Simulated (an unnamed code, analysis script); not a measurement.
**Easy axis and orbital moments of TlCrO2**

Aim: the energy of TlCrO2 against the direction of its moments, and how it hangs on mesh and method.

Program: the unnamed code. Level of theory: PBE with U = 3.5 eV on Cr d (ortho-atomic projectors), PAW set soft_1. Results are calculated unless marked as measured.

## 1. The structure

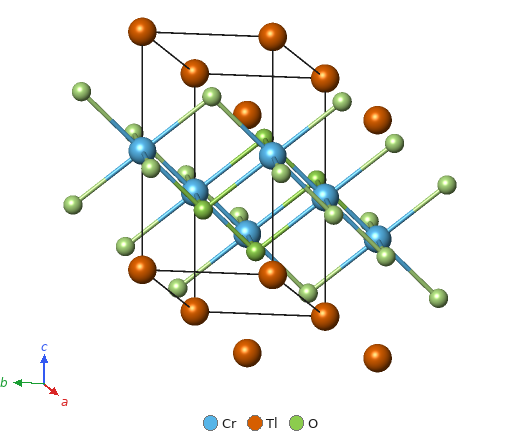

Start, viewed from a free direction; chromium blue, thallium orange, oxygen green. 2×1×1 cells are drawn. Some periodic images of atoms are drawn too.

The cell was made by swapping elements in a known structure type, so the compound is hypothetical in this form.

## 2. Starting state

A collinear run comes first: it shows whether moments survive, and how large they are.

input.yaml reads:

```yaml
crystal:
  lattice:
    - [3.610625, 0.0, 0.0]
    - [-1.805312, 3.126893, 0.0]
    - [0.0, 0.0, 6.983358]
  atoms:
    - { symbol: Cr, position: [0.0, 0.0, 0.5], spin: 3.0 }
    - { symbol: Tl, position: [0.0, 0.0, 0.0] }
    - { symbol: O, position: [0.66666667, 0.33333333, 0.68330262] }
    - { symbol: O, position: [0.33333333, 0.66666667, 0.31669738] }
magnetization:
  spin_polarized: true
kpoints:
  mp_grid: { grid: [6, 6, 3] }
hamiltonian:
  xc: pbe
  hubbard:
    projectors: ortho-atomic
    sites: [{ species: Cr, l: d, u_eff: 3.5 }]
  pseudopotentials: { kind: paw, paw: { folder: soft_1 } }
scf:
  occupations: { method: fermi_dirac, width: 0.05 }
  max_iter: 120
  convergence: { dr2_threshold: 1.0e-08 }
output:
  write_density: true
  write_potential: true
  elf: true
  volumetric_format: npy
```

Started as:

```console
dft run input.yaml --threads 4 --pin off --max-ram 8192MiB --backend cpu --events-out ev --progress --plain --runs-dir out
```

Numbers of over 12 decimals in the logs are rounded to 6 here.

The program printed:

```text
Engine: dft, aarch64-unknown-linux-gnu
Pseudopotentials: kind: paw
Pseudopotential: Cr, paw, valence charge 14, recommended cutoff 420 eV (normal), soft_1/Cr.paw
Pseudopotential: Tl, paw, valence charge 13, recommended cutoff 420 eV (normal), soft_1/Tl.paw
Pseudopotential: O, paw, valence charge 6, recommended cutoff 420 eV (normal), soft_1/O.paw
Functional definition: PBE
  parameter kappa = 0.804
  parameter beta = 0.066725
  exchange = pbe_x(kappa = kappa, mu = beta*pi^2/3)
  correlation = pbe_c(beta = beta)
Crystal: 4 atoms, lattice volume = 78.842 Å³
Basis set: ecut = 420 eV, 1535 PW (Γ)
Bands: 26, of which v1, the nominal top of the filled ones, is band 20 counted from 1 (19 counted from 0)
Symmetry: 12 space group operations
Space group: P-3m1 (ITA 164), of the structure as read, at distance tolerance 4.3e-5 Å
Magnetic group: BNS 164.85 (UNI 1315), of the structure as read, at distance tolerance 4.3e-5 Å
k-points: 17 of 108
Non-local potential: Cr, projectors of the file, l = 0: 3, l = 1: 2, l = 2: 3, l = 3: 1
Non-local potential: Tl, projectors of the file, l = 0: 2, l = 1: 2, l = 2: 2, l = 3: 1
Non-local potential: O, projectors of the file, l = 0: 2, l = 1: 2, l = 2: 1
PAW form: soft (Blöchl's): semilocal exchange-correlation on the pseudo side does not see the compensation charge
PAW one-centre angular grid: Cr, 590 points (default); XC on 64 Gauss nodes
PAW one-centre angular grid: Tl, 590 points (default); XC on 64 Gauss nodes
PAW one-centre angular grid: O, 110 points (default); XC on 64 Gauss nodes
Initial density: superposition of atomic densities (chi_scale 0.1, normalization cell, long waves kept (reshape's long-wave potential 0.74 eV rms))
Starting moments: Σ|m| = 3 μB on 1 of 4 sites
Initial wavefunctions: pseudopotential atomic-orbital guess
Functional: x = pbe(κ = 0.804, μ = 0.219515), c = pbe(β = 0.066725)
SCF iter   1: F=—  HF=-15954.979849 eV  |F-HF|=—  |Δ(HF+E_count)|=         —  Δρ=6.27e-2 (↑6.27e-2 ↓3.90e-2)  dr2=1.11e1  dr2_m=4.17e-1  M=2.986 μB ∫|m|=4.215 μB  β_m=1.00  ethr=3.10e-3  ⟨swp⟩=5.7  Hψ=3489  notcnv=0
preconditioner: auto → Kerker (q_TF=auto, 2.426 Å⁻¹)  [metal: Δε(μ)=0.079 eV  Ē_g=10.961 eV  σ=0.050 eV  W_gap=0.38  n_scr=22 (ndim 8)  ℏωp=23.3 eV  f_vac=0.004  D(μ)=2.35/eV (n_scr^D=22)]
spin=Collinear: Kerker preconditioning applied to the charge; magnetization (m = ρ↑ − ρ↓) channel mixes plain (no charge-response kernel on spin).
SCF iter   2: F=—  HF=-15954.543176 eV  |F-HF|=—  |Δ(HF+E_count)|=   4.37e-1  Δρ=2.19e-2 (↑2.19e-2 ↓1.78e-2)  dr2=3.25e0  dr2_m=1.61e-2  M=3.000 μB ∫|m|=4.314 μB  β_m=1.00  ethr=3.10e-3  ⟨swp⟩=2.1  Hψ=1747  notcnv=0  defer=24
preconditioner: auto → Resta (q_TF=auto, 2.426 Å⁻¹)  ε∞=5.4  [insulator: Δε(μ)=0.332 eV  Ē_g=11.063 eV  σ=0.050 eV  W_gap=0.55  n_scr=22 (ndim 8)  ℏωp=23.3 eV  f_vac=0.007  D(μ)=0.82/eV (n_scr^D=2)  ε∞_Penn≈5.4]
spin=Collinear: Resta preconditioning applied to the charge; magnetization (m = ρ↑ − ρ↓) channel mixes plain (no charge-response kernel on spin).
SCF iter   3: F=—  HF=-15954.475176 eV  |F-HF|=—  |Δ(HF+E_count)|=   6.80e-2  Δρ=1.60e-2 (↑1.60e-2 ↓1.10e-2)  dr2=7.30e-1  dr2_m=5.71e-2  M=3.000 μB ∫|m|=4.582 μB  β_m=1.00  ethr=3.10e-3  ⟨swp⟩=2.3  Hψ=1474  notcnv=0  defer=20
SCF iter   4: F=—  HF=-15954.472326 eV  |F-HF|=—  |Δ(HF+E_count)|=   2.85e-3  Δρ=5.85e-3 (↑5.55e-3 ↓5.85e-3)  dr2=2.32e-1  dr2_m=7.54e-4  M=3.000 μB ∫|m|=4.599 μB  β_m=1.00  ethr=1.87e-3  ⟨swp⟩=2.4  Hψ=1379  notcnv=0  defer=21
SCF iter   5: F=—  HF=-15954.509894 eV  |F-HF|=—  |Δ(HF+E_count)|=   3.76e-2  Δρ=4.73e-3 (↑4.73e-3 ↓2.76e-3)  dr2=2.56e-2  dr2_m=4.16e-3  M=3.000 μB ∫|m|=4.708 μB  β_m=1.00  ethr=5.96e-4  ⟨swp⟩=2.9  Hψ=1779  notcnv=0  defer=20
SCF iter   6: F=—  HF=-15954.552362 eV  |F-HF|=—  |Δ(HF+E_count)|=   4.25e-2  Δρ=3.41e-3 (↑3.41e-3 ↓8.98e-4)  dr2=1.74e-2  dr2_m=1.91e-3  M=3.000 μB ∫|m|=4.655 μB  β_m=0.30  ethr=6.57e-5  ⟨swp⟩=2.2  Hψ=1696  notcnv=0  defer=20
SCF iter   7: F=—  HF=-15954.577992 eV  |F-HF|=—  |Δ(HF+E_count)|=   2.56e-2  Δρ=1.22e-3 (↑1.22e-3 ↓5.07e-4)  dr2=2.26e-3  dr2_m=1.67e-4  M=3.000 μB ∫|m|=4.704 μB  β_m=1.00  ethr=4.47e-5  ⟨swp⟩=2.1  Hψ=1310  notcnv=0  defer=20
SCF iter   8: F=—  HF=-15954.590804 eV  |F-HF|=—  |Δ(HF+E_count)|=   1.28e-2  Δρ=3.83e-4 (↑3.83e-4 ↓3.19e-4)  dr2=2.22e-4  dr2_m=3.35e-5  M=3.000 μB ∫|m|=4.699 μB  β_m=0.30  ethr=5.80e-6  ⟨swp⟩=1.5  Hψ=974  notcnv=0  defer=20
SCF iter   9: F=—  HF=-15954.597958 eV  |F-HF|=—  |Δ(HF+E_count)|=   7.15e-3  Δρ=4.55e-4 (↑4.55e-4 ↓2.86e-4)  dr2=2.58e-4  dr2_m=4.73e-5  M=3.000 μB ∫|m|=4.695 μB  β_m=0.30  ethr=5.70e-7  ⟨swp⟩=2.0  Hψ=1510  notcnv=0  defer=20
SCF iter  10: F=—  HF=-15954.601527 eV  |F-HF|=—  |Δ(HF+E_count)|=   3.57e-3  Δρ=4.18e-4 (↑4.18e-4 ↓1.48e-4)  dr2=1.87e-4  dr2_m=4.11e-5  M=3.000 μB ∫|m|=4.694 μB  β_m=0.30  ethr=5.70e-7  ⟨swp⟩=2.1  Hψ=1160  notcnv=0  defer=20
[...]
SCF iter  14: F=—  HF=-15954.604923 eV  |F-HF|=—  |Δ(HF+E_count)|=   2.96e-4  Δρ=3.60e-4 (↑3.60e-4 ↓8.72e-5)  dr2=1.01e-4  dr2_m=3.33e-5  M=3.000 μB ∫|m|=4.695 μB  β_m=0.30  ethr=8.85e-8  ⟨swp⟩=1.6  Hψ=1075  notcnv=0  defer=20
SCF iter  15: F=—  HF=-15954.605085 eV  |F-HF|=—  |Δ(HF+E_count)|=   1.62e-4  Δρ=4.13e-4 (↑4.13e-4 ↓5.62e-5)  dr2=1.89e-4  dr2_m=3.22e-5  M=3.000 μB ∫|m|=4.693 μB  β_m=0.30  ethr=8.85e-8  ⟨swp⟩=1.0  Hψ=872  notcnv=0  defer=20
Mixer restart at iter 15: flushing history
spin-set hold released at iteration 15 (site moments' squared step at or under half its running peak, from the soft ceiling on): the magnetisation degrees of freedom join the quasi-Newton model from the next iteration; the mixer history was flushed
SCF iter  16: F=—  HF=-15954.605147 eV  |F-HF|=—  |Δ(HF+E_count)|=   6.15e-5  Δρ=8.15e-5 (↑8.15e-5 ↓7.55e-5)  dr2=8.93e-6  dr2_m=1.48e-6  M=3.000 μB ∫|m|=4.696 μB  β_m=0.35  ethr=8.85e-8  ⟨swp⟩=2.0  Hψ=1495  notcnv=0  defer=20
SCF iter  17: F=—  HF=-15954.605188 eV  |F-HF|=—  |Δ(HF+E_count)|=   4.13e-5  Δρ=1.39e-4 (↑1.39e-4 ↓2.93e-5)  dr2=2.12e-5  dr2_m=4.65e-6  M=3.000 μB ∫|m|=4.694 μB  β_m=0.55  ethr=2.29e-8  ⟨swp⟩=2.0  Hψ=1241  notcnv=0  defer=20
SCF iter  18: F=—  HF=-15954.605222 eV  |F-HF|=—  |Δ(HF+E_count)|=   3.40e-5  Δρ=3.46e-5 (↑3.46e-5 ↓1.25e-5)  dr2=1.41e-6  dr2_m=3.21e-7  M=3.000 μB ∫|m|=4.694 μB  β_m=0.78  ethr=2.29e-8  ⟨swp⟩=2.0  Hψ=1459  notcnv=0  defer=20
SCF iter  19: F=—  HF=-15954.605222 eV  |F-HF|=—  |Δ(HF+E_count)|=   4.72e-7  Δρ=1.90e-5 (↑1.90e-5 ↓8.14e-6)  dr2=4.66e-7  dr2_m=4.19e-8  M=3.000 μB ∫|m|=4.693 μB  β_m=0.75  ethr=3.62e-9  ⟨swp⟩=2.0  Hψ=1108  notcnv=0  defer=20
iter 20 met the thresholds in force, and the SCF goes on: an eigenvalue changes by 0.19 meV, over its tolerance of 0.16 meV (output.eigenvalues, Limitations)
SCF iter  20: F=-15954.605222 eV  HF=-15954.605222 eV  |F-HF|=2.10e-9  |Δ(HF+E_count)|=   2.27e-8  Δρ=4.09e-6 (↑3.08e-6 ↓4.09e-6)  dr2=6.97e-9  dr2_m=7.30e-9  M=3.000 μB ∫|m|=4.693 μB  β_m=0.88  ethr=2.56e-11  ⟨swp⟩=5.1  Hψ=2955  notcnv=0
SCF iter  21: F=-15954.605222 eV  HF=-15954.605222 eV  |F-HF|=3.77e-10  |Δ(HF+E_count)|=   8.01e-9  Δρ=2.02e-6 (↑2.02e-6 ↓5.19e-7)  dr2=2.06e-9  dr2_m=1.09e-9  M=3.000 μB ∫|m|=4.693 μB  ethr=1.79e-11  ⟨swp⟩=1.0  Hψ=2518  notcnv=0
SCF 1 converged in 21 iterations: F = -15954.605222 eV  dr2 = 2.06e-9
  greatest PAW one-centre occupation: 1.000 electrons in one spin orbital (limit 2), on the Cr atom at site 0 (counted from 0), in its partial waves of l = 0
the search or the solves at the SCF's close seem to have found levels that the self-consistency loop had missed (the run counts 1). By its estimate they hold under 1e-12 electrons; where the run keeps them, the occupations were computed again with them
SCF converged after 21 iterations
an eigenvalue changed by more than its tolerance at an iteration that met the thresholds in force, so the SCF went on 1 time: the last check found none over its tolerance
Magnetization: 3.0000 μB (21.0000 up, 18.0000 down)
Absolute magnetization: 4.6922 μB (∫|ρ↑−ρ↓|, with the PAW one-centre terms)
Spin contamination: 0.4640 ħ² per cell (⟨S²⟩ above its minimum at these occupations)
Per-site moments (μB) at R_I (Å): [(3.344845, 1.009076), (-0.00985677, 1.253672), (-0.398907, 1.009076), (-0.398907, 1.009076)]
Free energy (F): -15954.605222 eV
Harris-Foulkes:  -15954.605222 eV  (|F-HF|=3.77e-10)
Internal energy: -15954.604944 eV  (E = F + TS)
E sigma→0 (E₀):  -15954.605083 eV
Entropy (-TS):   -0.000278 eV (-0.070 meV/atom)
Fermi energy:    5.917700 eV
--- Per-component energies (eV) ---
  E_band       = -377.746315
  E_kinetic    = 880.421303
  E_local      = -3517.028052  (includes V_loc(G=0)·N_el)
  E_nonlocal   = 468.462545
  E_hartree    = 1416.790525
  E_xc         = -437.264528
  E_vxc        = -442.287116  (∫ρ·V_xc dr)
  E_hubbard    = 1.405643  (on-site DFT+U / exact-exchange correction)
  E_vhub       = -4.693766  (the Hubbard potential's part of the band-sum identity)
  E_paw        = -11728.924498  (= ΣΔE_a)
  E_vpaw       = -596.205073  (= ΣTr[D̂ρ^β])
  E_aug_tail   = 0.002345  (compensation charges beyond the density's cutoff)
  E_ewald      = -3038.470228
  E_smearing   = -0.000278  (= −TS)
  E_closure    = 0.000000  (closes the sum)
  Σ components = -15954.605222   (vs F -15954.605222, Δ=0.00e0)
--- Band table (eV; the first three rows and the last of 34) ---
  k-point 0 ↑: bands = [... 16 lower, 3.8642, 4.5995, 4.6182, 5.3051, 5.3051, 7.0956, 7.0956, 9.0628, ... 2 higher]
  k-point 1 ↑: bands = [... 16 lower, 3.8496, 4.4695, 5.3337, 5.3337, 5.5603, 7.0827, 7.0827, 7.7870, ... 2 higher]
  k-point 2 ↑: bands = [... 16 lower, 3.7694, 4.1538, 5.0367, 5.2571, 5.5273, 6.5422, 7.0531, 9.7027, ... 2 higher]
  k-point 16 ↓: bands = [... 16 lower, 4.2076, 4.8468, 8.3710, 8.3710, 9.9063, 10.0040, 10.0040, 10.3204, ... 2 higher]
Occupation matrices written to <dir>
```

Elapsed: 4.9 s, on 4 threads of Arm Neoverse V1, shared host; peak memory 0.36 GiB.

Spin moment in the atom's sphere by atom:

| atom | spin moment in the atom's sphere (μB) |
| --- | --- |
| Cr1 | 3.34 |
| Tl2 | -0.01 |
| O3 | -0.40 |
| O4 | -0.40 |

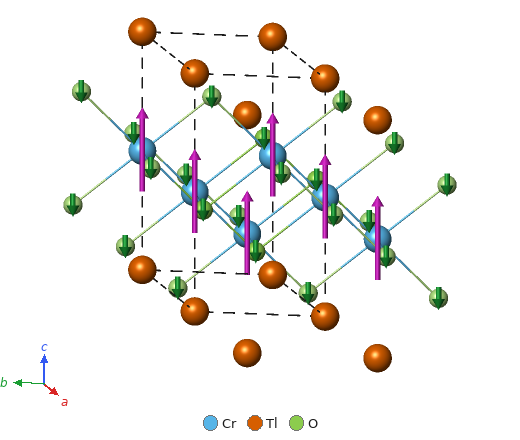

Spin moment in the atom's sphere as arrows, the longest 3.34 μB. Up and down stand for the sign. Arrows give size and sign along the axis of quantisation, drawn up and down the page. Each arrow also spans its atom, so small moments look longer than they are. The two directions have two colours. 2×1×1 cells are drawn. Some periodic images of atoms are drawn too.

Tables count atoms from 1; parts of the log count from 0.

The run ends ferromagnetic on the main sites, with smaller opposed moments on others, with a net moment of 3 μB a cell. With one Cr atom carrying the moment, parallel order of its images is forced by the cell, not found.

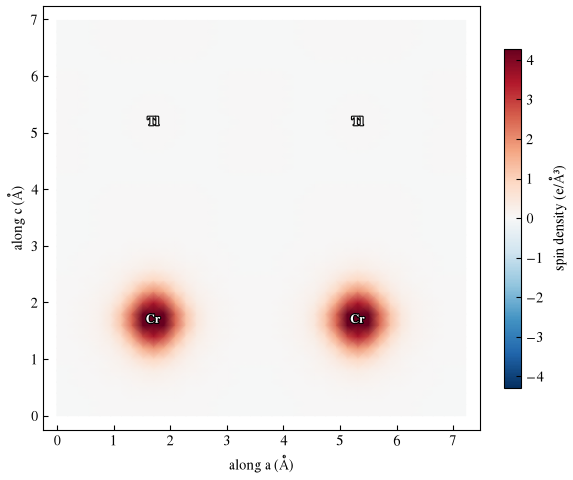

Spin density in the ac plane at fractional y = 0.000, with atoms of Cr and Tl within 0.2 Å of it. The map starts off the cell's origin, so that atoms lie inside it.

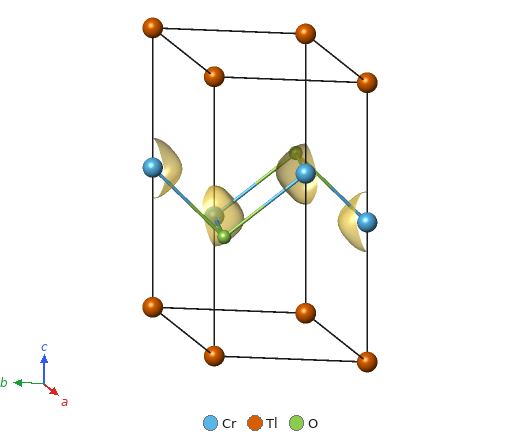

Surface of spin density = 0.71 e/Å³, which holds about 50 % of the integral of its size.

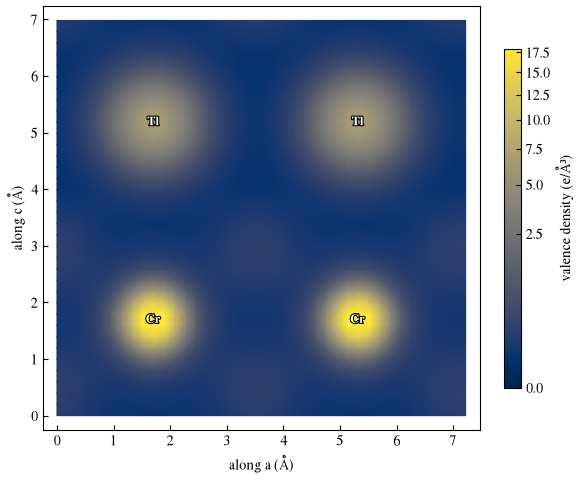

Valence density in the ac plane at fractional y = 0.000, with atoms of Cr and Tl within 0.2 Å of it. It is the smooth field of the valence electrons, not physical close to the nuclei. The map starts off the cell's origin, so that atoms lie inside it. The colour scale is stretched toward low values.

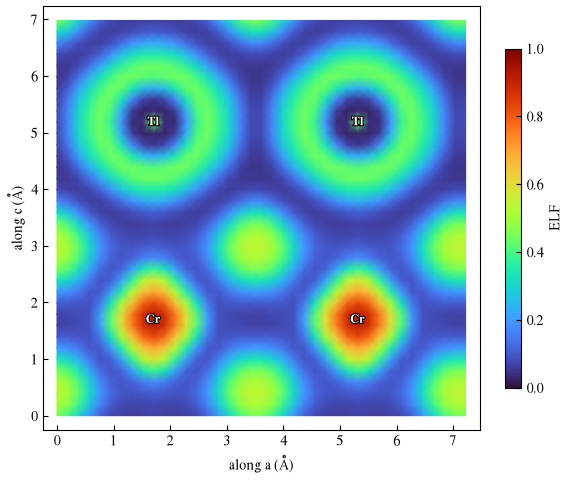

ELF in the ac plane at fractional y = 0.000, with atoms of Cr and Tl within 0.2 Å of it. It is the smooth field of the valence electrons, not physical close to the nuclei. The map starts off the cell's origin, so that atoms lie inside it.

The folder named start holds the saved collinear state.

(Continued in part 2 of 3.)

[Logs and program files are shortened in this print: banners, set-up blocks, solver, clock and traceback lines can be left out without a mark of their own.]

[Logs are printed without paths, hosts, clocks, repeated set-up lines and the standing remarks that a program may print on its own settings, such as how far it seeks lower states.]

[Hosts, paths, dates, database ids (printed as entryN), source tags and the programs' standing remarks are cut or masked in the printed files.]
